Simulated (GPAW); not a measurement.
# The band structure of CaZn₂As₂

CaZn₂As₂ in the trigonal space group P3̄m1, with a = 4.162 Å and c = 7.010 Å. The bands below were taken from an LDA calculation by GPAW (a plane-wave cutoff of 600 eV). Dots are the computed points. Zero is the top of the valence band.

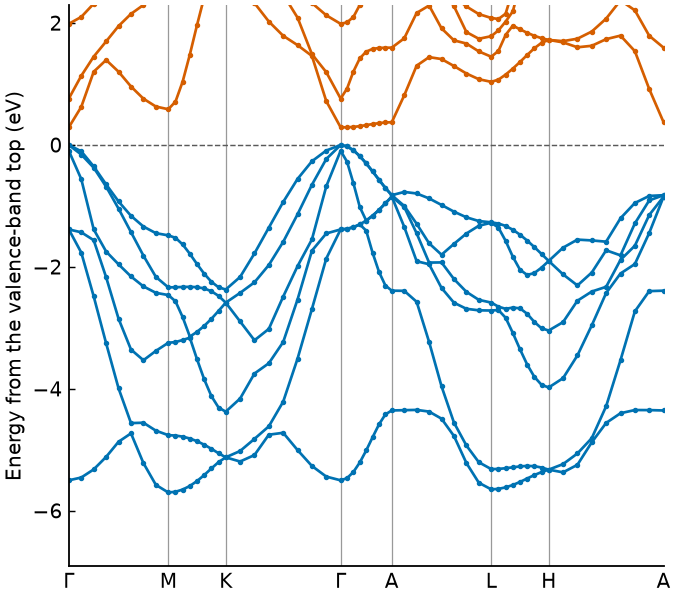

Both band edges lie at Γ on this path. The gap is 0.29 eV and direct on this path, to within 0.01 eV. The top valence bands (6 of them) reach down to −5.7 eV. Gaps from LDA tend to fall short of measured ones, often by a third or more. Spin–orbit coupling isn't included.

| point | highest filled (eV) | lowest empty (eV) | difference (eV) |
| --- | --- | --- | --- |
| Γ | 0.00 | 0.29 | 0.29 |
| M | −1.48 | 0.59 | 2.07 |
| K | −2.37 | 2.54 | 4.91 |
| A | −0.82 | 0.37 | 1.20 |
| L | −1.27 | 1.04 | 2.30 |
| H | −1.90 | 1.72 | 3.63 |

Some of these levels lie outside the frame of the plot.

Measured cost of this study's runs, whether or not they are used above (GPAW, LDA, CaZn2As2, 5 atoms, cutoff 600 eV), all on 4 MPI ranks of Arm Neoverse V2, shared host:

| run | k-mesh | wall time |
| --- | --- | --- |
| SCF | 6×6×4 | 21 s |
| bands | – | 59 s |

Each time is that of one step. Some steps read the files of earlier runs, which need not all be listed here.
